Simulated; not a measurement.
# Charge state −1 of As_F in MgF2 (P4_2/mnm), part 2 of 2

Aim: the structure, spin and electronic states of As_F in MgF2 (P4_2/mnm) with charge −1. The model is a cell of 72 host atoms with 1 F taken out and 1 As put in.

Plane-wave PAW DFT, PBEsol; relaxation and single points of a defect supercell at fixed charge in a uniform background.

So far: Set-up; Relaxation, PBEsol.

## (2) Relaxation, PBEsol (continued)

Level of this step: plane-wave PAW DFT, PBEsol; relaxation of all atoms of a defect supercell at fixed charge in a uniform background; PAW set soft_1.

Step by step:

```csv
step,energy less that of the first step (eV),largest force component (eV/Å)
1,0.0000,6.8512
2,-3.8502,2.9526
3,-6.0105,1.5916
4,-6.5354,0.1221
5,-6.5554,0.1329
6,-6.5661,0.1296
7,-6.5706,0.0113
8,-6.5706,0.0117
```

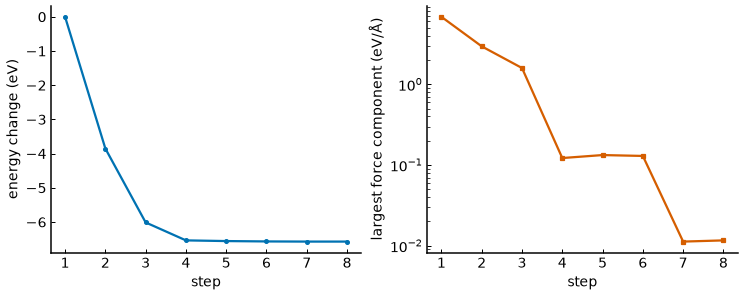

Energy and largest force along the relaxation.

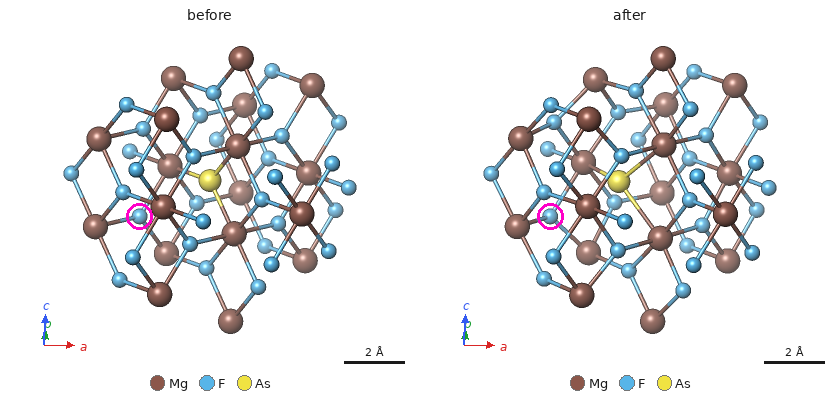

Before and after: the atoms that start within 5 Å of the centre. F29, which moves most, is ringed if it is among them.

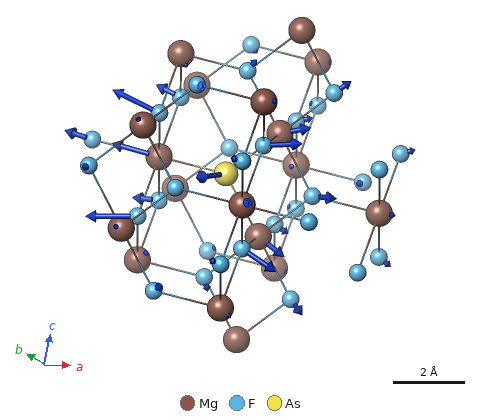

Displacements in the relaxation from the typed sites near the centre, exaggerated, the mean shift taken out; the longest in the cell stands for 0.50 Å.

The atoms that moved most (Å, from the sites as typed, ahead of the random displacement, the mean shift of all atoms taken out):

```csv
atom,dx,dy,dz,length
F29,-0.382,0.304,-0.116,0.502
F35,-0.376,0.299,0.117,0.495
As28,-0.418,-0.172,-0.005,0.452
Mg25,-0.287,0.334,0.003,0.440
F9,0.227,-0.294,-0.121,0.390
F15,0.222,-0.286,0.118,0.381
F30,-0.139,0.241,0.001,0.278
Mg62,0.160,-0.159,-0.102,0.248
```

The largest force component ends at 0.0117 eV/Å, within the tolerance of 0.02 eV/Å. The energy fell by 6.57 eV, counted from the randomly displaced start.

Neighbours of As28 at the end:

```csv
atom,distance (Å)
Mg25,2.300
Mg62,2.384
Mg68,2.385
F12,2.938
F15,2.947
F9,2.949
F29,2.976
F35,2.976
F48,2.979
```

## (3) Levels and charges at this geometry

Defect states can disperse in a cell of this size, so the energy is taken again at a 2×2×2 shifted mesh, on the relaxed structure. This run also reports how far each state near the gap is spread, and the spin density at the nuclei.

The sampling is now a 2×2×2 shifted mesh.

Input file qm1_M1.point/input.yaml:

```yaml
crystal:
  checkpoint: "../qm1_M1.relax.run"
  host: checkpoint
total_charge: -1
basis:
  ecutwfc: 420
  xc_grid: 2
hamiltonian:
  xc: pbesol
  pseudopotentials: { kind: paw, paw: { folder: soft_1 }, xc_functional: pbe }
kpoints:
  mp_grid: { grid: [2, 2, 2], shift: [0.5, 0.5, 0.5] }
magnetization:
  spin_polarized: true
  initial_magnetization: 1
  spin_locking: { lock_magnetization: hard }
scf:
  occupations: { method: fermi_dirac, width: 0.01 }
  max_iter: 80
output:
  forces: true
  eigenvalues: true
  charged_corrections:
    epsilon: [2.03, 2.03, 2.06]
    static_epsilon: [5.73, 5.73, 4.84]
    defect_position: [0.401731, 0.598269, 0.5]
  eigenstates: { localisation: true }
  populations: true
  efg: {}
  band_densities: [{ bands: [v1, v1] }, { bands: [c1, c1] }]
  write_density: true
  write_potential: true
  volumetric_format: npy
  elf: true
checkpoint:
  read: "../qm1_M1.relax.run"
  write: "../qm1_M1.point.run"
  compress: false
  write_wavefunctions: false
  write_every: 100000
```

Started as:

```console
dft run input.yaml --threads 4 --pin off --max-ram 15073MiB --backend cpu --events-out ev --progress --plain --runs-dir out
```

Numbers of over 12 decimals in the logs are rounded to 6 here.

Output:

```text
[...]
crystal.checkpoint: the structure is that of <dir>, a `relax` run, at its step 8: its result, under pbesol at a charge of -1 e; 72 atoms read, 0 with a starting moment; crystal.structure_sha256 for this input is
[...]
Crystal: 72 atoms, lattice volume = 791.292 Å³
Basis set: ecut = 420 eV, 15483 PW (Γ), exchange–correlation on 128×128×128 points (8 copies of the dense FFT grid, shifted against one another)
Bands: 365, of which v1, the nominal top of the filled ones, is band 293 counted from 1 (292 counted from 0)
Symmetry: 1 space group operations
[...]
k-points: 4 of 8 (time reversal used)
[...]
Starting moments: Σ|m| = 1 μB on 72 of 72 sites; this step starts from the density that it was given
[...]
SCF iter   6: F=-88428.651776 eV  HF=-88428.651776 eV  |F-HF|=2.85e-9  |Δ(HF+E_count)|=   1.03e-8  Δρ=5.89e-7 (↑5.89e-7 ↓5.31e-7)  dr2=6.38e-9  dr2_m=1.90e-10  M=1.000 μB ∫|m|=1.068 μB  ethr=8.15e-12  ⟨swp⟩=7.1  Hψ=16226  notcnv=0
SCF 1 converged in 6 iterations: F = -88428.651776 eV  dr2 = 6.38e-9
[...]
SCF converged after 6 iterations
Stability checked in part: among states of this total moment the steps that led to this state did not find it unstable. No probe was made; neither looks for a lower state of another moment (fixed_total_moment; see scf.lower_state_search)
Magnetization: 1.0000 μB (293.0000 up, 292.0000 down)
Absolute magnetization: 1.0671 μB (∫|ρ↑−ρ↓|, with the PAW one-centre terms)
[...]
Per-site moments (μB) at R_I (Å): [(8.395321379873013e-5, 0.797040), (-2.4718407675696953e-6, 0.800660), (5.942027662103894e-5, 0.823986), [... 69 left out ...]
Free energy (F): -88428.651776 eV
[...]
Internal energy: -88428.651776 eV  (E = F + TS)
E sigma→0 (E₀):  -88428.651776 eV
Fermi energy:    7.629375 (↑ 8.564486, ↓ 7.629375) eV
[...]
--- Forces (eV/Å), atoms counted from 1 ---
  atom   1  Mg     0.00234989     0.00167131    -0.00050708
  atom   2  Mg     0.00074197     0.00036230    -0.00045567
  [... 12 atoms left out ...]
  atom  15  F     -0.00252869    -0.00274383     0.00335397
  [... 9 atoms left out ...]
  atom  25  Mg     0.01142600     0.00759642     0.00001464
  [... 1 atom left out ...]
  atom  27  F     -0.00119852     0.00504705    -0.00274923
  atom  28  As     0.00470813    -0.00343858    -0.00073535
  [... 4 atoms left out ...]
  atom  33  F     -0.00000058     0.00307408     0.00169055
  [... 14 atoms left out ...]
  atom  48  F      0.00727903     0.00532078    -0.00010025
  [... 13 atoms left out ...]
  atom  62  Mg    -0.00816660    -0.00108706     0.00462424
  [... 2 atoms left out ...]
  atom  65  F     -0.00334615    -0.00217579     0.00350591
  [... 2 atoms left out ...]
  atom  68  Mg    -0.01004333    -0.00928966    -0.00301334
  [... 2 atoms left out ...]
  atom  71  F     -0.00822947    -0.00143164    -0.00481359
  [... 1 atom left out ...]
  max |Σ_I F_I| component: 1.05e-5 eV/Å
--- PAW observables at the nuclei: V_zz in 10²¹ V/m², potentials from the cell's mean, atoms counted from 1 ---
  [... 28 lines on atoms farther from the defect left out ...]
  atom  15  F  V_zz =    -4.836924   η = 0.3269   by run symmetry: allowed
            electrostatic potential = -736.118313 V   contact ρ = 3115.389995 e/Å³   contact ρ_s (e/Å³): all electrons +0.180232, valence +0.212145
  [... 18 lines on atoms farther from the defect left out ...]
  atom  25  Mg V_zz =    -3.948628   η = 0.2546   by run symmetry: allowed
[...]
atom  27  F  V_zz =    -5.345046   η = 0.3349   by run symmetry: allowed
[...]
atom  28  As V_zz =   +51.090313   η = 0.0586   by run symmetry: allowed
[...]
atom  33  F  V_zz =    -5.359728   η = 0.3355   by run symmetry: allowed
[...]
atom  48  F  V_zz =    -4.271933   η = 0.4250   by run symmetry: allowed
[...]
atom  62  Mg V_zz =    -2.253394   η = 0.3043   by run symmetry: allowed
[...]
atom  65  F  V_zz =    -4.935309   η = 0.2894   by run symmetry: allowed
[...]
atom  68  Mg V_zz =    -2.252324   η = 0.3015   by run symmetry: allowed
[...]
atom  71  F  V_zz =    -4.929629   η = 0.2846   by run symmetry: allowed
[...]
F Makov-Payne    = n/a  (the rows are of the electrons' constant alone; dft place-levels tells what screens the charge)
[...]
--- Band table (eV; the first three rows and the last of 8) ---
[...]
[... further k-points left out ...]
--- Löwdin populations: 72 sites ---
  site symbol       q [e]    m [muB]
     0     Mg      8.3487     0.0006
     1     Mg      8.3462    -0.0000
  [... 12 atoms left out ...]
    14      F      7.7735     0.0101
  [... 9 atoms left out ...]
    24     Mg      8.4206    -0.0018
  [... 1 atom left out ...]
    26      F      7.7754     0.0057
    27     As     16.3386     0.8912
  [... 4 atoms left out ...]
    32      F      7.7756     0.0053
  [... 14 atoms left out ...]
    47      F      7.7820     0.0018
  [... 13 atoms left out ...]
    61     Mg      8.4208    -0.0018
  [... 2 atoms left out ...]
    64      F      7.7765     0.0055
  [... 2 atoms left out ...]
    67     Mg      8.4213    -0.0021
  [... 2 atoms left out ...]
    70      F      7.7767     0.0052
  [... 1 atom left out ...]
  spilling = 0.004330 (of n_electrons = 585.000000)
--- Band densities, each state counted as filled ---
  window                                       electrons  max residual (eV)  cut levels
  bands: [v1, v1]                    1.000000 + 1.000000             3.2e-4           0
  bands: [c1, c1]                    1.000000 + 1.000000             1.4e-4           0
```

It took 4.5 min on 4 threads of Arm Neoverse V1, shared host; peak memory 5.4 GiB; 16 min of CPU time.

The column dr2 measures how far the density is from self-consistency, as an energy; F and HF (Harris–Foulkes) agree once it is small.

Under PBEsol at a 2×2×2 shifted mesh the largest force component on this structure is 0.01 eV/Å.

States next to the filling edge at the first k-point, on the run's own zero (eigenstates.tsv). The participation number counts the atoms that a state is spread over, of 72; bands count from 0.

```csv
spin,band,energy (eV),occupation,participation,largest share on,share
down,286,2.171,1.00,20.9,F16,0.10
down,287,2.238,1.00,18.8,F29,0.15
down,288,2.273,1.00,7.7,F35,0.29
down,289,2.380,1.00,20.8,F29,0.10
down,290,6.759,1.00,3.3,As28,0.52
down,291,7.311,1.00,2.8,As28,0.58
down,292,7.945,0.00,2.7,As28,0.60
down,293,10.094,0.00,68.2,As28,0.03
down,294,11.251,0.00,55.4,F18,0.04
down,295,11.333,0.00,59.2,F57,0.03
down,296,11.398,0.00,62.9,F72,0.03
up,287,2.225,1.00,19.9,F29,0.13
up,288,2.259,1.00,8.8,F35,0.25
up,289,2.371,1.00,20.7,F21,0.09
up,290,6.519,1.00,3.3,As28,0.53
up,291,6.825,1.00,2.4,As28,0.63
up,292,7.073,1.00,2.8,As28,0.59
up,293,10.066,0.00,68.9,F57,0.02
up,294,11.230,0.00,55.7,F18,0.04
up,295,11.322,0.00,59.3,F57,0.03
up,296,11.379,0.00,63.0,F41,0.02
up,297,12.174,0.00,53.2,F18,0.04
```

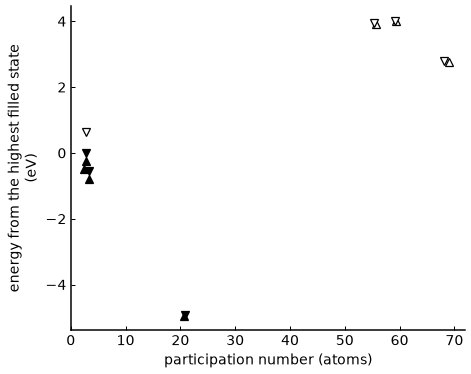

States next to the filling edge at the first k-point: energy against spread. Filled marks are occupied, open marks empty; triangles up and down are the spins.

Under PBEsol at the first k-point of a 2×2×2 shifted mesh, the highest filled state is spin down, spread over 3 of 72 atoms, and the lowest empty one, 0.63 eV above it, is spin down, spread over 3 of 72 atoms.

Valence electrons by atom (Löwdin), nearest atoms first, with the excess over far atoms of the same element, which can also hold differences between inequivalent host sites (the log counts sites from 0):

```csv
atom,distance from the centre (Å),electrons,excess
As28,0.45,16.339,-
Mg68,2.22,8.421,0.074
Mg62,2.23,8.421,0.074
Mg25,2.43,8.421,0.073
F48,2.76,7.782,0.004
F71,2.91,7.777,-0.001
F65,2.91,7.777,-0.001
F33,3.03,7.776,-0.002
```

The largest moments in the atoms' spheres: As28 0.28, F12 0.03, F15 0.01, F9 0.01, F65 0.01, F71 0.01 μB.

Contact couplings A = (2/3) μ0 ge μB gN μN ρs / (2S h), for each element's most abundant magnetic isotope:

```csv
atom,isotope,distance from the centre (Å),contact spin density (e/Å³),A (MHz)
F12,19F,3.38,0.529,329.7
F15,19F,3.09,0.180,112.4
F9,19F,3.10,0.170,105.8
F65,19F,2.91,0.150,93.5
F71,19F,2.91,0.142,88.5
F27,19F,3.04,0.0932,58.1
F33,19F,3.03,0.0862,53.8
F66,19F,3.33,0.0681,42.5
As28,75As,0.45,-0.305,-34.7
F34,19F,3.14,-0.0291,-18.1
```

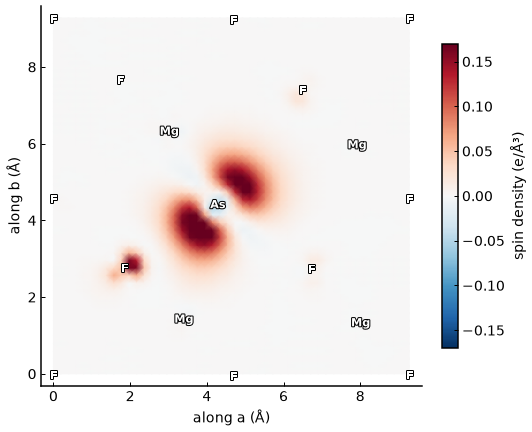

Spin density in the ab plane at fractional z = 0.500, through the centre, with atoms of Mg and F and As within 0.45 Å of it.

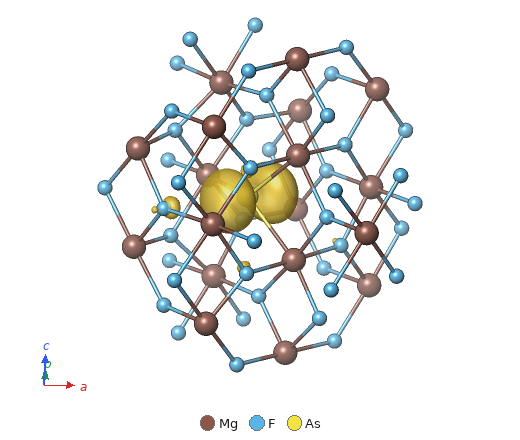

Surface of spin density = 0.048 e/Å³, which holds about 50 % of the integral of its size. Atoms within 5.5 Å of the centre are drawn.

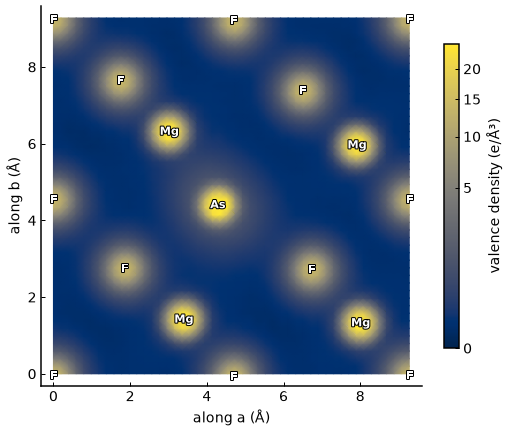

Valence density in the ab plane at fractional z = 0.500, through the centre, with atoms of Mg and F and As within 0.45 Å of it. It is the smooth field of the valence electrons, not physical close to the nuclei. The colour scale is stretched toward low values.

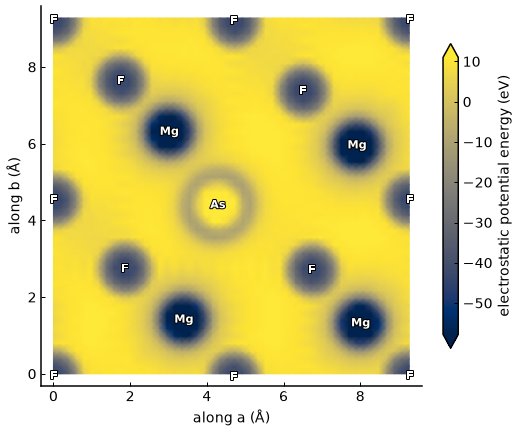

Electrostatic potential energy in the ab plane at fractional z = 0.500, through the centre, with atoms of Mg and F and As within 0.45 Å of it. With pseudopotentials it is smooth inside the atoms' cores, unlike the true potential.

From the caveats of place-levels on the PBEsol run of this state at a 2×2×2 shifted mesh, each cut to its opening words:

- charge −1 (1 μB): its displacements don't fall off away from the defect: farther atoms stand 0.067 Å off the host's places

## (4) Outcome

```yaml
charge: −1
total_moment: 1.00 μB, locked in the input
energy_gained_in_the_first_finished_relaxation_of_this_state_as_set_up: 6.57 eV, from the randomly displaced start
largest_displacement_from_the_ideal_sites: 0.50 Å
neighbours_of_as28: Mg 2.30, Mg 2.38, Mg 2.38, F 2.94, F 2.95, F 2.95, F 2.98, F 2.98, F 2.98 Å
correction_by_place_levels_image_charge_and_alignment_pbesol: 0.10 eV
move_of_as28_off_its_site: 0.45 Å
highest_filled_state_at_the_first_k_point: spin down, spread over 3 of 72 atoms
lowest_empty_state_at_the_first_k_point: 0.63 eV above it, spin down, spread over 3 of 72 atoms
largest_contact_hyperfine_coupling: 330 MHz (19F, F12)
```

What this shows: At charge −1 the cell relaxes by 6.57 eV from its start (a figure that depends in part on that start) in its first finished relaxation; after the last one (PBEsol) atoms stand up to 0.50 Å from the ideal sites; at the first k-point the highest filled state is spread over 3 of 72 atoms and the lowest empty one lies 0.63 eV above it. place-levels (PBEsol) holds charge −1 at 1 μB, and puts (0/−1) at 5.11 eV and (−1/−2) at 5.63 eV above the valence top, with a gap of 6.89 eV. The energy fell by 6.571 eV from the randomly displaced start; against the sites as typed, F29 ends farthest off, by 0.50 Å, once the mean shift is taken out. Against a neutral run at the same places, place-levels reads the difference in charge as narrow (1.10 Å where it is widest against the cell, wide from 1.61 Å); the carrier so read can be that of either run. Keep in mind: PBEsol makes the gap too small and tends to spread out bound carriers.

[Logs are printed without paths, hosts, clocks, repeated set-up lines and the standing remarks that a program may print on its own settings, such as how far it seeks lower states.]

[Hosts, paths, dates, database ids (printed as entryN), source tags and the programs' standing remarks are cut or masked in the printed files.]

[A defect's name tells the site on which it was built; relaxed atoms can leave that site.]

[For some hosts the program warned that the k-mesh of the response run may be too coarse for force constants and the static dielectric constant; such warnings are not shown here.]
